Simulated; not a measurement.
**TaH+ (quartet): trial inputs and their diagnosis at distance Ta1–H2 = 2.131 Å**

2 inputs are run for TaH+ (quartet) as typed; the log has to tell whether the result can be used and what must change.

The runs use an electronic-structure code, Gaussian basis; the settings change from run to run.

34 further runs of the same task are left out: 25 for a known fault of the program, 8 that didn't finish, 1 set aside as unsound or not needed.

## (1) What is computed

The geometry derives from a PBE0/def2-TZVP stationary point (not a proven minimum). One bond is set to the value named and the two fragments are kept rigid. No spin-orbit coupling is included. Elements past krypton take def2 core potentials.

2 atoms, charge 1, spin multiplicity 4.

Atoms are counted from 1 here; the program's logs count them from 0.

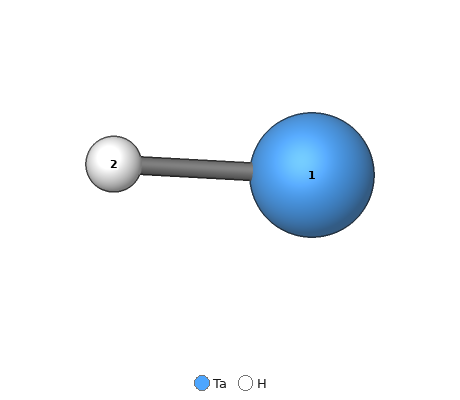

The structure; tantalum blue, hydrogen white; atoms are numbered from 1 in the order of the file.

## (2) Input 1

in.yaml reads:

```yaml
crystal:
  periodic: [false, false, false]
  atoms:
    - {symbol: Ta, position_ang: [0.000000, 0.000000, 0.000000]}
    - {symbol: H, position_ang: [0.000000, 0.000000, 2.131000]}
basis:
  gaussian: {orbitals: def2-SVP}
total_charge: 1
magnetization: {spin_polarized: false, initial_magnetization: 3}
hamiltonian: {xc: hf}
charge: 1
output: {orbitals: {seedname: orbitals}}
```

Started as:

```bash
> dft run in.yaml --threads 1 --pin off --events-out ev --progress --plain --max-ram 2393MiB
```

Standard output:

```text
Error: YAML parse error: error: line 11 column 1: unknown field `charge`, expected one of crystal, accuracy, basis, kpoints, hamiltonian, magnetization, projection, total_charge, correlation, batch, efield, external_charges, scf, relax, neb, saddle, md, ramp, phonons, dielectric, real_time, elastic, magnetic_configurations, gw, evaluate, workflow, output, checkpoint, execution
  --> <input>:11:1
   |
 9 | magnetization: {spin_polarized: false, initial_magnetization: 3}
10 | hamiltonian: {xc: hf}
11 | charge: 1
   | ^ unknown field `charge`, expected one of crystal, accuracy, basis, kpoints, hamiltonian, magnetization, projection, total_charge, correlation, batch, efield, external_charges, scf, relax, neb, saddle, md, ramp, phonons, dielectric, real_time, elastic, magnetic_configurations, gw, evaluate, workflow, output, checkpoint, execution
12 | output: {orbitals: {seedname: orbitals}}
   |
```

Wall time 0.03 s (1 thread of Arm Neoverse V2, shared host).

**Diagnosis.** The run was refused. The input holds a key that the program doesn't read here. Cure: remove it or spell it as the reference does.

## (3) Input 2

in.yaml reads:

```yaml
crystal:
  periodic: [false, false, false]
  atoms:
    - {symbol: Ta, position_ang: [0.000000, 0.000000, 0.000000]}
    - {symbol: H, position_ang: [0.000000, 0.000000, 2.131000]}
basis:
  gaussian: {orbitals: def2-mTZVP}
total_charge: 1
magnetization: {spin_polarized: true, initial_magnetization: 7}
correlation: {method: ccsd_t, electrons: all}
scf: {lower_state_search: light}
```

Launched as before.

Standard output, shortened:

```text
Functional definition: HF
  name "HF"
  cite "Fock, Z. Phys. 61, 126 (1930) doi:10.1007/BF01340294"
  parent pbe
[...]
472 factors; integrals over basis functions are off by at most 1.8e-4 eV
[...]
mean field -1507.39239911 eV, -55.3956489201 hartree, gradient 2.3e-6 eV, S^2 15.753099; 24 other end points of the search recorded, 0 dependent functions left out
determinant -1507.39239911 eV, -55.3956489201 hartree, with singles and doubles -1510.57940994 eV, -55.5127694078 hartree
determinant -1506.53887208 eV, -55.3642823801 hartree, with singles and doubles -1509.86004305 eV, -55.4863331620 hartree
determinant -1506.48456944 eV, -55.3622867949 hartree, with singles and doubles -1509.45219248 eV, -55.4713449301 hartree
determinant -1506.47291757 eV, -55.3618585966 hartree, with singles and doubles -1509.56631323 eV, -55.4755387903 hartree
[...]
determinant -1505.29852550 eV, -55.3187004841 hartree, with singles and doubles -1508.90224601 eV, -55.4511347703 hartree
determinant -1505.23618354 eV, -55.3164094594 hartree, with singles and doubles -1508.31216444 eV, -55.4294496725 hartree
determinant -1505.17879301 eV, -55.3143003964 hartree, with singles and doubles -1508.89149500 eV, -55.4507396779 hartree
determinant -1505.14576769 eV, -55.3130867383 hartree, with singles and doubles -1508.75514755 eV, -55.4457290014 hartree
determinant -1504.80712071 eV, -55.3006416910 hartree, with singles and doubles -1507.96323880 eV, -55.4166268918 hartree
reference -1507.39239911 eV, -55.3956489201 hartree; 10, 3 occupied and 29, 36 virtual orbitals, 472 factors
second order -2.70844209 eV of doubles, -0.00000000 eV of singles
cycle   1  -3.20403228 eV  change   -1.5e-1 eV  update   1.8e-2
[...]
cycle  14  -3.22309997 eV  change   -8.0e-6 eV  update   2.9e-6
perturbative correction -0.10245114 eV, -0.0037650100 hartree
Total energy: -1510.71795023 eV, -55.5178606694 hartree
```

Wall time 3.9 s (1 thread of Arm Neoverse V2, shared host).

What is wrong: The run converged, which proves nothing about the input. Far too many unpaired electrons are asked for. Its energy belongs to the state of multiplicity 8, not to the quartet that was meant. Fix: set initial_magnetization to that of the wanted state.

## (4) How the runs ended

| input | level | ended | cause | time |
| --- | --- | --- | --- | --- |
| 1 | HF/def2-SVP | refused | the input holds a key that the program doesn't read here | 0.03 s |
| 2 | CCSD(T) on UHF/def2-mTZVP | converged | far too many unpaired electrons are asked for | 3.9 s |

1 refused, 1 converged. The input that converges on a wrong geometry or spin is the dangerous one: no error points at it, so geometry and ⟨S²⟩ have to be checked.
